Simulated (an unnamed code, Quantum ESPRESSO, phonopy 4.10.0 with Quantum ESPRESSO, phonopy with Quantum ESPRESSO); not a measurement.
**Tb (P6_3/mmc): converging finite-displacement phonons**

Aim: how the phonons of Tb (P6_3/mmc) from displaced cells move with one setting.

Calculated with Quantum ESPRESSO 7.5; DFT PBEsol, scalar-relativistic, plane waves, PseudoDojo norm-conserving, 4f in core pseudopotentials (first level).

## 1. Set-up

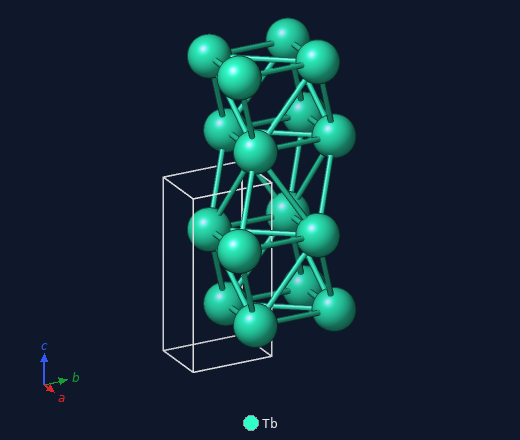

The cell as given, slightly off an axis (terbium teal). 2×2×2 cells are drawn.

## 2. A first look

A cheap run with smearing and empty bands tells whether the crystal has a gap, which sets the smearing width and the k meshes later on.

This step: DFT PBEsol, scalar-relativistic, plane waves, norm-conserving pseudopotentials, 4f in core (unnamed code).

input.yaml

```yaml
crystal:
  lattice:
    - [3.601, 0.0, 0.0]
    - [-1.8005, 3.11855748, 0.0]
    - [0.0, 0.0, 5.6936]
  atoms:
    - { symbol: Tb, position: [0.33333333, 0.66666667, 0.25] }
    - { symbol: Tb, position: [0.66666667, 0.33333333, 0.75] }
kpoints:
  mp_grid: { grid: [6, 6, 4] }
hamiltonian:
  xc: pbesol
  pseudopotentials:
    kind: nc
    paw: { Tb: "pseudopotentials/pbe/nc/lanthanide_3plus/Tb.nc.paw" }
scf:
  occupations: { method: gaussian, width: 0.1 }
output:
  forces: true
  stress: true
  eigenvalues: true
```

Run with:

```bash
$ dft run input.yaml --threads 4 --pin off --max-ram 9216MiB --backend cpu --events-out ev --progress --plain --runs-dir out
```

Numbers of over 12 decimals in the logs are rounded to 6 here.

The program printed:

```text
Warning: <dir> the record states the generating functional pbe (its physics header spells it `PBE`), which answers neither for hamiltonian.xc's functional nor for the pbesol family's — results may be inconsistent (PPs are generated against a specific XC)
Engine: dft, aarch64-unknown-linux-gnu
Pseudopotentials: kind: nc
Pseudopotential: Tb, nc, valence charge 11, recommended cutoff 680.284656 eV (normal), <dir>
Functional definition: PBEsol
  exchange = pbesol_x
  correlation = pbesol_c
Crystal: 2 atoms, lattice volume = 63.939 Å³
Basis set: ecut = 680.284656 eV, 2599 PW (Γ), exchange–correlation on 64×64×100 points (8 copies of the dense FFT grid, shifted against one another)
Bands: 15, of which v1, the nominal top of the filled ones, is band 11 counted from 1 (10 counted from 0)
Symmetry: 24 space group operations
Space group: P63/mmc (ITA 194), of the structure as read, at distance tolerance 4.0e-5 Å
k-points: 21 of 144
[...]
E_xc         = -580.181641
  E_vxc        = -392.339447  (∫ρ·V_xc dr)
  E_ewald      = -1585.309881
  E_smearing   = -0.025122  (= −TS)
  E_closure    = 0.000000  (closes the sum)
  Σ components = -2315.656622   (vs F -2315.656622, Δ=0.00e0)
--- Forces (eV/Å), atoms counted from 1 ---
  atom   1  Tb     0.00000000     0.00000000     0.00000000
  atom   2  Tb     0.00000000    -0.00000000     0.00000000
  max |Σ_I F_I| component: 6.94e-18 eV/Å
--- Stress (GPa, compression-positive) ---
       -1.775390       0.000000       0.000000
        0.000000      -1.775390       0.000000
        0.000000       0.000000      -2.313395
  P = ⅓ Tr σ = -1.9547 GPa (-19.547 kbar)
--- Band table (eV; the first three rows and the last of 21) ---
  k-point 0: bands = [... 7 lower, -11.8274, 5.3259, 8.0930, 11.6480, 11.9997, 11.9997, 12.2692, 12.6839]
  k-point 1: bands = [... 7 lower, -11.8807, 5.7753, 7.8629, 11.1749, 11.8415, 11.8415, 11.8737, 12.3543]
  k-point 2: bands = [... 7 lower, -11.9217, 6.8881, 6.8881, 11.1802, 11.1802, 11.9162, 11.9162, 11.9162]
  k-point 20: bands = [... 7 lower, -11.9642, 9.6633, 9.6633, 9.8944, 9.8944, 10.8815, 10.8815, 13.1257]
[key lines of the parts left out:]
SCF converged after 6 iterations
Free energy (F): -2315.656622 eV
Fermi energy:    10.314102 eV
```

Elapsed: 0.53 s, on 4 threads of Arm Neoverse V2, shared host; peak memory 0.3 GiB; 1.7 s of CPU time.

Worked out from the results:

```yaml
pressure: -1.955 GPa
volume_per_atom: 31.97 Å³
gap_on_the_k_mesh: 0 eV
```

No gap opens on this mesh, so smearing is kept; the start stands at -2.0 GPa.

## 3. Relaxing the cell, Quantum ESPRESSO PBEsol

A level has its own equilibrium cell, which is sought here. Plane waves with 4f in core potentials: the basis doesn't move with the atoms and converges with the cutoff.

This step: DFT PBEsol, scalar-relativistic, plane waves, PseudoDojo norm-conserving, 4f in core pseudopotentials (Quantum ESPRESSO 7.5).

relax.py

```python
import os
import numpy as np
from ase.io import read, write
from ase.calculators.espresso import Espresso, EspressoProfile
from ase.constraints import FixSymmetry
from ase.optimize import BFGS
from ase.filters import FrechetCellFilter

def calculator(label):
    return Espresso(profile=EspressoProfile(command='mpirun -n 4 pw.x -nk 4', pseudo_dir=os.path.abspath('pseudo')), directory=label,
                    pseudopotentials={'Tb': 'Tb.upf'}, kpts=(15, 15, 8),
                    input_data=dict(ecutwfc=52.0, ecutrho=208.0, occupations='smearing', smearing='fd', degauss=0.00735, conv_thr=1e-10,
                                    mixing_beta=0.7, electron_maxstep=200, tprnfor=True, tstress=True, disk_io='none', input_dft='pbesol'))

atoms = read('POSCAR')
atoms.set_constraint(FixSymmetry(atoms, symprec=1e-3))
atoms.calc = calculator('relax')
opt = BFGS(FrechetCellFilter(atoms), trajectory='relax.traj')
if not opt.run(fmax=0.002, steps=80):
    raise RuntimeError('relaxation not converged')
print('cell', atoms.cell.cellpar().round(4), 'volume per atom', round(atoms.get_volume() / len(atoms), 4))
```

POSCAR

```
Tb
 1.0000000000000000
     3.6010000000000000    0.0000000000000000    0.0000000000000000
    -1.8005000000000000    3.1185574800000002    0.0000000000000000
     0.0000000000000000    0.0000000000000000    5.6936000000000000
 Tb 
   2
Direct
  0.3333333300000000  0.6666666700000000  0.2500000000000000
  0.6666666700000000  0.3333333299999999  0.7500000000000000
```

Run with:

```bash
$ python relax.py
```

The program printed:

```text
[clock times left out]
Step          Energy          fmax
BFGS:    0    -2315.806195        0.460929
BFGS:    1    -2315.813228        0.383941
BFGS:    2    -2315.829211        0.023274
BFGS:    3    -2315.829230        0.009595
BFGS:    4    -2315.829233        0.008233
BFGS:    5    -2315.829246        0.001780
cell [  3.5378   3.5378   5.5892  90.      90.     120.    ] volume per atom 30.2912
```

Relaxation path:

```csv
step,energy less that of the first step (eV),volume (Å³)
1,0.0000,63.94
2,-0.0070,63.36
3,-0.0230,60.50
4,-0.0230,60.58
5,-0.0230,60.59
6,-0.0231,60.58
```

```csv
"conventional cell, symmetrised",before,after,change
a (Å),3.601,3.538,-1.8 %
b (Å),3.601,3.538,-1.8 %
c (Å),5.694,5.589,-1.8 %
volume (Å³/atom),31.97,30.29,-5.2 %
```

The relaxed structure:

```
CELL_PARAMETERS angstrom
3.53780 0.00000 0.00000
-1.76890 3.06382 0.00000
0.00000 0.00000 5.58921
ATOMIC_POSITIONS crystal
Tb 0.33333 0.66667 0.25000
Tb 0.66667 0.33333 0.75000
```

Worked out from the results:

```yaml
volume_per_atom: 30.29 Å³
```

The cutoff is raised for this step, since the stress converges more slowly than the forces and a low one would shrink the cell.

## 4. Forces on displaced atoms, shift 0.02 Å

At the zone centre all cells move alike, so single atoms of the unit cell are moved, by 0.02 Å along the few directions that symmetry leaves unlike.

forces.py

```python
import os
import numpy as np
from ase.io import read, write
from ase.calculators.espresso import Espresso, EspressoProfile
from glob import glob

def calculator(label):
    return Espresso(profile=EspressoProfile(command='mpirun -n 4 pw.x -nk 4', pseudo_dir=os.path.abspath('pseudo')), directory=label,
                    pseudopotentials={'Tb': 'Tb.upf'}, kpts=(15, 15, 8),
                    input_data=dict(ecutwfc=42.0, ecutrho=168.0, occupations='smearing', smearing='fd', degauss=0.00735, conv_thr=1e-10,
                                    mixing_beta=0.7, electron_maxstep=200, tprnfor=True, tstress=False, disk_io='none', input_dft='pbesol'))

forces = []
for name in sorted(glob('POSCAR-*')):
    atoms = read(name, format='vasp')
    atoms.calc = calculator(name.replace('POSCAR', 'disp'))
    forces.append(atoms.get_forces())
    print(name, 'energy', round(atoms.get_potential_energy(), 6), 'eV  largest force', round(float(abs(forces[-1]).max()), 5), 'eV/A', flush=True)
np.save('forces.npy', np.array(forces))
```

POSCAR

```
Tb
 1.0000000000000000
     3.5377955136287738    0.0000000000000000    0.0000000000000000
    -1.7688977318143870    3.0638208026308913    0.0000000000000000
     0.0000000000000000    0.0000000000000000    5.5892064000000001
 Tb 
   2
Direct
  0.3333333333333333  0.6666666666666665  0.2500000000000000
  0.6666666666666666  0.3333333333333333  0.7499999999999999
```

displace.py

```python
import phonopy
from phonopy.interface.calculator import read_crystal_structure, write_supercells_with_displacements

cell, info = read_crystal_structure('POSCAR', interface_mode='vasp')
ph = phonopy.Phonopy(cell, supercell_matrix=[1, 1, 1], primitive_matrix='P')
ph.generate_displacements(distance=0.02)
write_supercells_with_displacements('vasp', ph.supercell, ph.supercells_with_displacements)
ph.save('phonopy_disp.yaml')
print(len(ph.supercells_with_displacements), 'displaced supercells of', len(ph.supercell), 'atoms')
```

Run with:

```bash
$ python displace.py
$ python forces.py
```

The program printed:

```text
POSCAR-001 energy -2315.806691 eV  largest force 0.05383 eV/A
```

The largest force component is 0.054 eV/Å.

## 5. From forces to phonons, shift 0.02 Å

Forces over shifts give the constants, symmetry fills in the rest, and the drift of the forces is removed so that the acoustic modes vanish at Γ.

phonons.py

```python
import numpy as np
import phonopy

ph = phonopy.load('phonopy_disp.yaml', produce_fc=False, is_nac=False)
f = np.load('forces.npy')
ph.forces = f - f.mean(axis=1, keepdims=True)
ph.produce_force_constants()
ph.symmetrize_force_constants()
ph.run_qpoints([[0, 0, 0]])
print('THz', np.round(ph.qpoints.frequencies[0], 3))
ph.set_irreps([0, 0, 0], degeneracy_tolerance=0.05)
ph.show_irreps()
```

Run with:

```bash
$ python phonons.py
```

The program printed:

```text
THz [0.    0.    0.    1.796 1.796 3.13 ]

-------------------------------
  Irreducible representations
-------------------------------
q-point: [0. 0. 0.]
Point group: 6/mmm
Point group at q-point: 6/mmm

Original rotation matrices:

     1         2         3         4         5         6
 --------  --------  --------  --------  --------  --------
  1  0  0  -1  0  0   1 -1  0  -1  1  0   0 -1  0   0  1  0
  0  1  0   0 -1  0   1  0  0  -1  0  0   1 -1  0  -1  1  0
  0  0  1   0  0 -1   0  0  1   0  0 -1   0  0  1   0  0 -1

     7         8         9        10        11        12
 --------  --------  --------  --------  --------  --------
 -1  0  0   1  0  0  -1  1  0   1 -1  0   0  1  0   0 -1  0
  0 -1  0   0  1  0  -1  0  0   1  0  0  -1  1  0   1 -1  0
  0  0  1   0  0 -1   0  0  1   0  0 -1   0  0  1   0  0 -1

    13        14        15        16        17        18
 --------  --------  --------  --------  --------  --------
  0 -1  0   0  1  0  -1  0  0   1  0  0  -1  1  0   1 -1  0
 -1  0  0   1  0  0  -1  1  0   1 -1  0   0  1  0   0 -1  0
  0  0 -1   0  0  1   0  0 -1   0  0  1   0  0 -1   0  0  1

    19        20        21        22        23        24
 --------  --------  --------  --------  --------  --------
  0  1  0   0 -1  0   1  0  0  -1  0  0   1 -1  0  -1  1  0
  1  0  0  -1  0  0   1 -1  0  -1  1  0   0 -1  0   0  1  0
  0  0 -1   0  0  1   0  0 -1   0  0  1   0  0 -1   0  0  1

Transformation matrix:

 1.000  0.000  0.000
 0.000  1.000  0.000
 0.000  0.000  1.000

Rotation matrices after transformation matrix:

     E         i        C6        S3        C3        S6
 --------  --------  --------  --------  --------  --------
  1  0  0  -1  0  0   1 -1  0  -1  1  0   0 -1  0   0  1  0
  0  1  0   0 -1  0   1  0  0  -1  0  0   1 -1  0  -1  1  0
  0  0  1   0  0 -1   0  0  1   0  0 -1   0  0  1   0  0 -1

    C2        sgh       C3        S6        C6        S3
 --------  --------  --------  --------  --------  --------
 -1  0  0   1  0  0  -1  1  0   1 -1  0   0  1  0   0 -1  0
  0 -1  0   0  1  0  -1  0  0   1  0  0  -1  1  0   1 -1  0
  0  0  1   0  0 -1   0  0  1   0  0 -1   0  0  1   0  0 -1

   C2''       sgv       C2'       sgd      C2''       sgv
 --------  --------  --------  --------  --------  --------
  0 -1  0   0  1  0  -1  0  0   1  0  0  -1  1  0   1 -1  0
 -1  0  0   1  0  0  -1  1  0   1 -1  0   0  1  0   0 -1  0
  0  0 -1   0  0  1   0  0 -1   0  0  1   0  0 -1   0  0  1

    C2'       sgd      C2''       sgv       C2'       sgd
 --------  --------  --------  --------  --------  --------
  0  1  0   0 -1  0   1  0  0  -1  0  0   1 -1  0  -1  1  0
  1  0  0  -1  0  0   1 -1  0  -1  1  0   0 -1  0   0  1  0
  0  0 -1   0  0  1   0  0 -1   0  0  1   0  0 -1   0  0  1

Character table:

  1 (  -0.000): Not found. Try adjusting tolerance value in IRREPS.
    ( 3,   0.0) ( 3, 180.0) ( 2,   0.0) ( 2, 180.0) ( 0,   0.0) ( 0,   0.0)
    ( 1, 180.0) ( 1,   0.0) ( 0,   0.0) ( 0,   0.0) ( 2,   0.0) ( 2, 180.0)
    ( 1, 180.0) ( 1,   0.0) ( 1, 180.0) ( 1,   0.0) ( 1, 180.0) ( 1,   0.0)
    ( 1, 180.0) ( 1,   0.0) ( 1, 180.0) ( 1,   0.0) ( 1, 180.0) ( 1,   0.0)

  4 (   1.796): E2g
    ( 2,   0.0) ( 2,   0.0) ( 1, 180.0) ( 1, 180.0) ( 1, 180.0) ( 1, 180.0)
    ( 2,   0.0) ( 2,   0.0) ( 1, 180.0) ( 1, 180.0) ( 1, 180.0) ( 1, 180.0)
    ( 0,   0.0) ( 0,   0.0) ( 0,   0.0) ( 0,   0.0) ( 0,   0.0) ( 0,   0.0)
    ( 0,   0.0) ( 0,   0.0) ( 0,   0.0) ( 0,   0.0) ( 0,   0.0) ( 0,   0.0)

  6 (   3.130): B1g
    ( 1,   0.0) ( 1,   0.0) ( 1, 180.0) ( 1, 180.0) ( 1,   0.0) ( 1,   0.0)
    ( 1, 180.0) ( 1, 180.0) ( 1,   0.0) ( 1,   0.0) ( 1, 180.0) ( 1, 180.0)
    ( 1, 180.0) ( 1, 180.0) ( 1,   0.0) ( 1,   0.0) ( 1, 180.0) ( 1, 180.0)
    ( 1,   0.0) ( 1,   0.0) ( 1, 180.0) ( 1, 180.0) ( 1,   0.0) ( 1,   0.0)
```

Numbers from this step:

| Item | Value |
| --- | --- |
| highest optical zone-centre mode (no LO-TO term) | 104.4 cm⁻¹ |
| lowest optical zone-centre mode | 59.91 cm⁻¹ |

No LO-TO term; unit eigenvectors of the mass-weighted matrix. Modes at Γ:

```csv
mode,frequency (cm⁻¹)
1,0.0
2,0.0
3,0.0
4,59.9
5,59.9
6,104.4
```

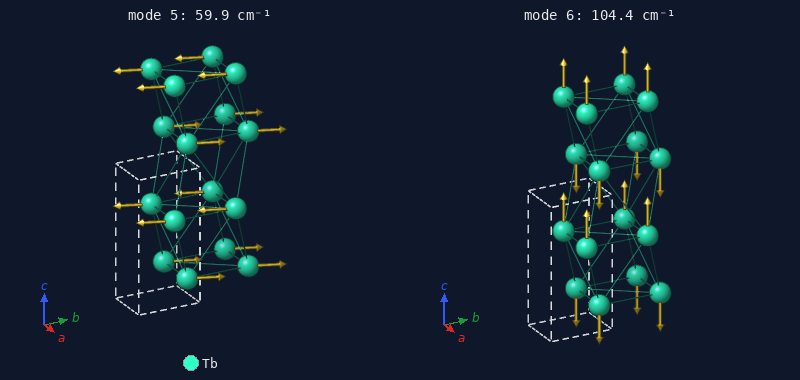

Displacement patterns of modes 5 and 6 at Γ; arrows are exaggerated. 2×2×2 cells are drawn.

The lowest optical mode at Γ lies at 60 cm⁻¹.

## 6. Forces on displaced atoms, shift 0.001 Å

A small shift can drown in the noise of the forces and a large one picks up anharmonic terms, so the shift is scanned.

forces.py is that of step 4.

POSCAR is that of step 4.

Changes to displace.py since step 4:

```diff
@@ -5,3 +5,3 @@
 ph = phonopy.Phonopy(cell, supercell_matrix=[1, 1, 1], primitive_matrix='P')
-ph.generate_displacements(distance=0.02)
+ph.generate_displacements(distance=0.001)
 write_supercells_with_displacements('vasp', ph.supercell, ph.supercells_with_displacements)
```

Run with:

```bash
$ python displace.py
$ python forces.py
```

The program printed:

```text
POSCAR-001 energy -2315.807205 eV  largest force 0.0027 eV/A
```

The largest force component is 0.0027 eV/Å; forces this small want a tight SCF.

## 7. From forces to phonons, shift 0.001 Å

phonons.py is that of step 5.

Run with:

```bash
$ python phonons.py
```

The program printed:

```text
THz [0.    0.    0.    1.796 1.796 3.134]

-------------------------------
  Irreducible representations
-------------------------------
q-point: [0. 0. 0.]
Point group: 6/mmm
Point group at q-point: 6/mmm

Original rotation matrices:

     1         2         3         4         5         6
 --------  --------  --------  --------  --------  --------
  1  0  0  -1  0  0   1 -1  0  -1  1  0   0 -1  0   0  1  0
  0  1  0   0 -1  0   1  0  0  -1  0  0   1 -1  0  -1  1  0
  0  0  1   0  0 -1   0  0  1   0  0 -1   0  0  1   0  0 -1

     7         8         9        10        11        12
 --------  --------  --------  --------  --------  --------
[...]
13        14        15        16        17        18
 --------  --------  --------  --------  --------  --------
[...]
19        20        21        22        23        24
[...]
Transformation matrix:

 1.000  0.000  0.000
 0.000  1.000  0.000
 0.000  0.000  1.000

Rotation matrices after transformation matrix:

     E         i        C6        S3        C3        S6
[...]
C2        sgh       C3        S6        C6        S3
[...]
C2''       sgv       C2'       sgd      C2''       sgv
 --------  --------  --------  --------  --------  --------
[...]
C2'       sgd      C2''       sgv       C2'       sgd
 --------  --------  --------  --------  --------  --------
[...]
1  0  0  -1  0  0   1 -1  0  -1  1  0   0 -1  0   0  1  0
  0  0 -1   0  0  1   0  0 -1   0  0  1   0  0 -1   0  0  1

Character table:

  1 (   0.000): Not found. Try adjusting tolerance value in IRREPS.
    ( 3,   0.0) ( 3, 180.0) ( 2,   0.0) ( 2, 180.0) ( 0,   0.0) ( 0,   0.0)
    ( 1, 180.0) ( 1,   0.0) ( 0,   0.0) ( 0,   0.0) ( 2,   0.0) ( 2, 180.0)
    ( 1, 180.0) ( 1,   0.0) ( 1, 180.0) ( 1,   0.0) ( 1, 180.0) ( 1,   0.0)
[...]
4 (   1.796): E2g
[...]
6 (   3.134): B1g
[...]
( 1, 180.0) ( 1, 180.0) ( 1,   0.0) ( 1,   0.0) ( 1, 180.0) ( 1, 180.0)
    ( 1,   0.0) ( 1,   0.0) ( 1, 180.0) ( 1, 180.0) ( 1,   0.0) ( 1,   0.0)
```

The highest optical mode goes from 104.4 cm⁻¹ in the first run to 104.5 cm⁻¹ in the same cell.

## 8. The two compared: Quantum ESPRESSO PBEsol PseudoDojo 42 (own cell), shift 0.02 A and Quantum ESPRESSO PBEsol PseudoDojo 42, shift 0.001 A

Modes are matched by rank at each shared wavevector, so modes of unlike symmetry can be paired where their order differs.

Numbers from this step:

```yaml
root_mean_square_difference: 0.07 cm⁻¹
largest_difference: 0.12 cm⁻¹
```

Mode numbers are those of the first run; the acoustic modes at Γ are left out. Frequencies side by side, by row:

```csv
q (reciprocal lattice),mode,"Quantum ESPRESSO PBEsol PseudoDojo 42 (own cell), shift 0.02 A (cm⁻¹)","Quantum ESPRESSO PBEsol PseudoDojo 42, shift 0.001 A (cm⁻¹)"
0 0 0,4,59.91,59.9
0 0 0,5,59.91,59.9
0 0 0,6,104.4,104.5
```

The largest difference on the solved modes is 0.12 cm⁻¹, 0.11 % of the first level's highest frequency.

## 9. Forces on displaced atoms, shift 0.005 Å

forces.py is that of step 6.

POSCAR is that of step 6.

Changes to displace.py since step 6:

```diff
@@ -5,3 +5,3 @@
 ph = phonopy.Phonopy(cell, supercell_matrix=[1, 1, 1], primitive_matrix='P')
-ph.generate_displacements(distance=0.001)
+ph.generate_displacements(distance=0.005)
 write_supercells_with_displacements('vasp', ph.supercell, ph.supercells_with_displacements)
```

Run with:

```bash
$ python displace.py
$ python forces.py
```

The program printed:

```text
POSCAR-001 energy -2315.807174 eV  largest force 0.01345 eV/A
```

The largest force component is 0.013 eV/Å.

## 10. From forces to phonons, shift 0.005 Å

phonons.py is that of step 7.

Run with:

```bash
$ python phonons.py
```

The program printed:

```text
THz [0.    0.    0.    1.796 1.796 3.129]

-------------------------------
  Irreducible representations
-------------------------------
q-point: [0. 0. 0.]
Point group: 6/mmm
Point group at q-point: 6/mmm

Original rotation matrices:

     1         2         3         4         5         6
 --------  --------  --------  --------  --------  --------
  1  0  0  -1  0  0   1 -1  0  -1  1  0   0 -1  0   0  1  0
  0  1  0   0 -1  0   1  0  0  -1  0  0   1 -1  0  -1  1  0
  0  0  1   0  0 -1   0  0  1   0  0 -1   0  0  1   0  0 -1

     7         8         9        10        11        12
 --------  --------  --------  --------  --------  --------
[...]
13        14        15        16        17        18
 --------  --------  --------  --------  --------  --------
[...]
19        20        21        22        23        24
[...]
Transformation matrix:

 1.000  0.000  0.000
 0.000  1.000  0.000
 0.000  0.000  1.000

Rotation matrices after transformation matrix:

     E         i        C6        S3        C3        S6
[...]
C2        sgh       C3        S6        C6        S3
[...]
C2''       sgv       C2'       sgd      C2''       sgv
 --------  --------  --------  --------  --------  --------
[...]
C2'       sgd      C2''       sgv       C2'       sgd
 --------  --------  --------  --------  --------  --------
[...]
1  0  0  -1  0  0   1 -1  0  -1  1  0   0 -1  0   0  1  0
  0  0 -1   0  0  1   0  0 -1   0  0  1   0  0 -1   0  0  1

Character table:

  1 (  -0.000): Not found. Try adjusting tolerance value in IRREPS.
    ( 3,   0.0) ( 3, 180.0) ( 2,   0.0) ( 2, 180.0) ( 0,   0.0) ( 0,   0.0)
    ( 1, 180.0) ( 1,   0.0) ( 0,   0.0) ( 0,   0.0) ( 2,   0.0) ( 2, 180.0)
    ( 1, 180.0) ( 1,   0.0) ( 1, 180.0) ( 1,   0.0) ( 1, 180.0) ( 1,   0.0)
[...]
4 (   1.796): E2g
[...]
6 (   3.129): B1g
[...]
( 1, 180.0) ( 1, 180.0) ( 1,   0.0) ( 1,   0.0) ( 1, 180.0) ( 1, 180.0)
    ( 1,   0.0) ( 1,   0.0) ( 1, 180.0) ( 1, 180.0) ( 1,   0.0) ( 1,   0.0)
```

The highest optical mode goes from 104.4 cm⁻¹ in the first run to 104.4 cm⁻¹ in the same cell.

## 11. Side by side: Quantum ESPRESSO PBEsol PseudoDojo 42 (own cell), shift 0.02 A and Quantum ESPRESSO PBEsol PseudoDojo 42, shift 0.005 A

Modes are paired by rank here, not by symmetry.

Numbers from this step:

- root-mean-square difference: 0.02 cm⁻¹
- largest difference: 0.03 cm⁻¹

Mode numbers are those of the first run; the acoustic modes at Γ are left out. Frequencies side by side, by row:

```csv
q (reciprocal lattice),mode,"Quantum ESPRESSO PBEsol PseudoDojo 42 (own cell), shift 0.02 A (cm⁻¹)","Quantum ESPRESSO PBEsol PseudoDojo 42, shift 0.005 A (cm⁻¹)"
0 0 0,4,59.91,59.9
0 0 0,5,59.91,59.9
0 0 0,6,104.4,104.4
```

The largest difference on the solved modes is 0.03 cm⁻¹, 0.029 % of the first level's highest frequency.

[end of part 1 of 2]

[Host names and launcher messages were left out of these logs when they were recorded.]

[Logs are printed without paths, hosts, clocks, repeated set-up lines and the standing remarks that a program may print on its own settings, such as how far it seeks lower states.]

[Hosts, paths, dates, database ids (printed as entryN), source tags and the programs' standing remarks are cut or masked in the printed files.]
